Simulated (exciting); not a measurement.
## O K-edge absorption of Li2HfO3, all-electron BSE

How far do the exchange and direct terms reshape the O K edge of Li2HfO3?

Program: exciting sodium. Level of theory: X-ray absorption, core-level Bethe-Salpeter equation, exchange and statically screened direct term, Tamm-Dancoff, all-electron LAPW+lo LDA. Results are calculated unless marked as measured.

### Step 1. Starting point

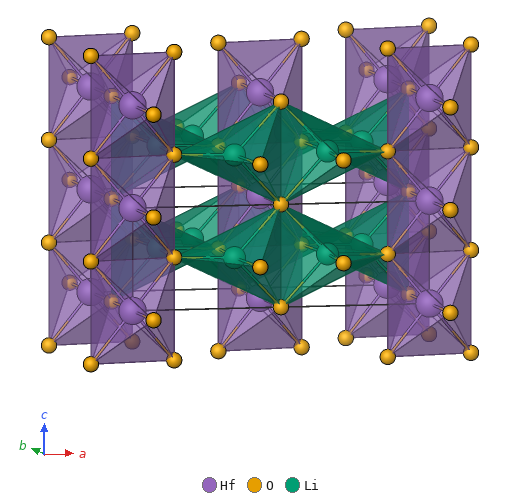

The cell as given, slightly off an axis (hafnium purple, oxygen orange, lithium teal). 1×1×2 cells are drawn. This picture shows the conventional cell, with its axes. Some periodic images of atoms are drawn too.

Coordinates:

```xyz
6
Lattice="4.8206 -2.0964 0.0000 4.8206 2.0964 0.0000 -0.0692 0.0000 3.2072" Properties=species:S:1:pos:R:3 pbc="T T T"
Hf    0.0000    0.0000    0.0000
O     1.3169    0.0000    1.6335
O     4.8206    0.0000    0.0000
O     8.2552    0.0000    1.5737
Li    3.2759    0.0000    1.5805
Li    6.2962    0.0000    1.6267
```

Differences between curves are given as r.m.s. difference over r.m.s. height.

### Step 2. Ground state

The species files are the program's own, with muffin-tin radii set in the input.

input.xml

```
<input>
  <title>Li2HfO3</title>
  <structure speciespath="." autormt="false" epslat="1.0e-5">
    <crystal>
      <basevect>9.1096992202 -3.9615733188 0.0000000000</basevect>
      <basevect>9.1096992202 3.9615733188 0.0000000000</basevect>
      <basevect>-0.1307264437 0.0000000000 6.0607429459</basevect>
    </crystal>
    <species speciesfile="Hf.xml" rmt="2.228">
      <atom coord="0.0000000000 0.0000000000 0.0000000000"/>
    </species>
    <species speciesfile="O.xml" rmt="1.615">
      <atom coord="0.1402422900 0.1402422900 0.5093301100"/>
      <atom coord="0.5000000000 0.5000000000 0.0000000000"/>
      <atom coord="0.8597577100 0.8597577100 0.4906698900"/>
    </species>
    <species speciesfile="Li.xml" rmt="1.977">
      <atom coord="0.3433117200 0.3433117200 0.4928079300"/>
      <atom coord="0.6566882800 0.6566882800 0.5071920700"/>
    </species>
  </structure>
  <groundstate do="fromscratch" xctype="LDA_PW" ngridk="4 4 4" rgkmax="7" gmaxvr="14" nempty="8" swidth="0.001" maxscl="100" epsengy="1e-5"/>
</input>
```

Command:

```console
OMP_NUM_THREADS=1 mpirun -n 4 exciting
```

Output:

```text
EXCITING SODIUM started
********************************************************************************
* Ground-state run starting from atomic densities                              *
********************************************************************************
+ Starting initialization                                                      +
 Lattice vectors (cartesian) :
      9.1096992202     -3.9615733188      0.0000000000
      9.1096992202      3.9615733188      0.0000000000
     -0.1307264437      0.0000000000      6.0607429459
 Reciprocal lattice vectors (cartesian) :
      0.3448623909     -0.7930164106      0.0074384666
      0.3448623909      0.7930164106      0.0074384666
     -0.0000000000      0.0000000000      1.0367021607
 Unit cell volume                           :     437.4491694061
 Brillouin zone volume                      :       0.5670377973
 Species :    1 (Hf)
     parameters loaded from                 :    Hf.xml
     name                                   :    hafnium
     nuclear charge                         :     -72.00000000
     electronic charge                      :      72.00000000
     atomic mass                            :  325367.36570000
     muffin-tin radius                      :       2.22800000
     # of radial points in muffin-tin       :     600
     atomic positions (lattice) :
       1 :   0.00000000  0.00000000  0.00000000
 Species :    2 (O)
     parameters loaded from                 :    O.xml
     name                                   :    oxygen
     nuclear charge                         :      -8.00000000
     electronic charge                      :       8.00000000
     atomic mass                            :   29165.12203000
     muffin-tin radius                      :       1.61500000
     # of radial points in muffin-tin       :     250
     atomic positions (lattice) :
       1 :   0.14024229  0.14024229  0.50933011
       2 :   0.50000000  0.50000000  0.00000000
       3 :   0.85975771  0.85975771  0.49066989
 Species :    3 (Li)
     parameters loaded from                 :    Li.xml
     name                                   :    lithium
     nuclear charge                         :      -3.00000000
     electronic charge                      :       3.00000000
     atomic mass                            :   12652.66897000
     muffin-tin radius                      :       1.97700000
     # of radial points in muffin-tin       :     250
     atomic positions (lattice) :
       1 :   0.34331172  0.34331172  0.49280793
       2 :   0.65668828  0.65668828  0.50719207
 Total number of atoms per unit cell        :       6
 Spin treatment                             :    spin-unpolarised
 Number of Bravais lattice symmetries       :       4
 Number of crystal symmetries               :       4
 k-point grid                               :       4    4    4
 Total number of k-points                   :      24
 k-point set is reduced with crystal symmetries
 R^MT_min * |G+k|_max (rgkmax)              :       7.00000000
 Species with R^MT_min                      :       2 (O)
 Maximum |G+k| for APW functions            :       4.33436533
 Maximum |G| for potential and density      :      14.00000000
 G-vector grid sizes                        :      45    45    30
 Total number of G-vectors                  :   20301
 Maximum angular momentum used for
     APW functions                          :       8
     computing H and O matrix elements      :       8
     potential and density                  :       8
     inner part of muffin-tin               :       2
 Total nuclear charge                       :    -102.00000000
 Total electronic charge                    :     102.00000000
 Total core charge                          :      52.00000000
 Total valence charge                       :      50.00000000
 Number of empty states                     :       8
 Total number of valence states             :      34
 Maximum Hamiltonian size                   :     655
 Maximum number of plane-waves              :     612
 Total number of local-orbitals             :      43
 Exchange-correlation type                  :       3
     Perdew-Wang, Phys. Rev. B 45, 13244 (1992)
 Smearing scheme                            :    Gaussian
 Smearing width                             :       0.00100000
 Using multisecant Broyden potential mixing
+ Ending initialization                                                        +
********************************************************************************
* Groundstate module started                                                   *
********************************************************************************
 Output level for this task is set to normal
+ Self-consistent loop started                                                 +
 Density and potential initialised from atomic data
+ SCF iteration number :    1                                                  +
 Total energy                               :    -15310.62373802
 _______________________________________________________________
 Fermi energy                               :         0.14372733
 Kinetic energy                             :     17129.18922552
 Coulomb energy                             :    -32110.47261430
 Exchange energy                            :      -319.83327215
 Correlation energy                         :        -9.50707709
 DOS at Fermi energy (states/Ha/cell)       :         0.00000000
 Electron charges :
     core                                   :        52.00000000
     core leakage                           :         0.00002915
     valence                                :        50.00000000
     interstitial                           :         5.73667839
     charge in muffin-tin spheres :
                  atom     1    Hf          :        68.43962057
                  atom     2     O          :         7.80443074
                  atom     3     O          :         7.74794888
                  atom     4     O          :         7.80443074
                  atom     5    Li          :         2.23344533
                  atom     6    Li          :         2.23344533
     total charge in muffin-tins            :        96.26332161
     total charge                           :       102.00000000
 Estimated fundamental gap                  :         0.26576452
        valence-band maximum at    7      0.5000  0.5000  0.0000
     conduction-band minimum at    1      0.0000  0.0000  0.0000
[... further iterations ...]
| Convergence targets achieved. Performing final SCF iteration                 +
 Total energy                               :    -15328.48649668
 _______________________________________________________________
 Fermi energy                               :         0.19488632
 Kinetic energy                             :     17112.39622406
 Coulomb energy                             :    -32112.17276024
 Exchange energy                            :      -319.23478261
 Correlation energy                         :        -9.47517789
 DOS at Fermi energy (states/Ha/cell)       :         0.00000000
 Electron charges :
     core                                   :        52.00000000
     core leakage                           :         0.00002795
     valence                                :        50.00000000
     interstitial                           :         6.72378774
     charge in muffin-tin spheres :
                  atom     1    Hf          :        68.97068192
                  atom     2     O          :         7.23415694
                  atom     3     O          :         7.22292546
                  atom     4     O          :         7.23415694
                  atom     5    Li          :         2.30714550
                  atom     6    Li          :         2.30714550
     total charge in muffin-tins            :        95.27621226
     total charge                           :       102.00000000
 Estimated fundamental gap                  :         0.14355791
        valence-band maximum at    6      0.7500  0.2500  0.0000
     conduction-band minimum at   18      0.0000  0.0000  0.5000
+ Self-consistent loop stopped                                                 +
 STATE.OUT is written
********************************************************************************
* Groundstate module stopped                                                   *
********************************************************************************
 Total time spent (seconds)                 :        95.27
- CAUTION! Warnings have been written in file WARNING.OUT !                    -
| EXCITING SODIUM stopped                                                      =
```

It took 96 s on 4 MPI ranks of Arm Neoverse V1, shared host.

The warnings file holds hints only, no warning.

The mesh shows a gap of 3.91 eV. Core levels (Dirac, from the valence top):

```csv
atom,level,energy (eV)
Hf,3s1/2,-2529.4
Hf,3p1/2,-2308.7
Hf,3p3/2,-2053.6
Hf,3d3/2,-1678.7
Hf,3d5/2,-1623.0
Hf,4s1/2,-503.1
Hf,4p1/2,-412.7
Hf,4p3/2,-354.1
Hf,4d3/2,-205.3
Hf,4d5/2,-194.5
O,1s1/2,-499.6
```

### Step 3. A richer basis for the empty states

Each species file gets more local orbitals, built from u and its energy derivative at 0.15 Ha and u at 0.9 Ha.

input.xml is that of step 2.

SPECIES.xml, added lines

```
<lo l="L">  <!-- L = 0, 1, 2, and 3 from Cs on -->
  <wf matchingOrder="0" trialEnergy="0.1500" searchE="false"/>
  <wf matchingOrder="1" trialEnergy="0.1500" searchE="false"/>
  <wf matchingOrder="0" trialEnergy="0.9000" searchE="false"/>
</lo>
```

Command:

```console
OMP_NUM_THREADS=1 mpirun -n 4 exciting
```

Output:

```text
EXCITING SODIUM started
********************************************************************************
* Ground-state run starting from atomic densities                              *
********************************************************************************
+ Starting initialization                                                      +
[... lattice and species ...]
 Spin treatment                             :    spin-unpolarised
 Number of Bravais lattice symmetries       :       4
[...]
+ Self-consistent loop stopped                                                 +
 STATE.OUT is written
********************************************************************************
* Groundstate module stopped                                                   *
********************************************************************************
 Total time spent (seconds)                 :       105.42
- CAUTION! Warnings have been written in file WARNING.OUT !                    -
| EXCITING SODIUM stopped                                                      =
[key lines of the parts left out:]
Total energy                               :    -15328.48807769
Fermi energy                               :         0.19527165
```

Elapsed: 1.8 min, on 4 MPI ranks.

Against the first ground state the total energy moves by -7 meV an atom and the gap by 0.00 eV.

[end of part 1 of 3]

[Banner, clock and machine lines of the logs are left out without a mark of their own.]

[Logs are printed without paths, hosts, clocks, repeated set-up lines and the standing remarks that a program may print on its own settings, such as how far it seeks lower states.]

[Hosts, paths, dates, database ids (printed as entryN), source tags and the programs' standing remarks are cut or masked in the printed files.]
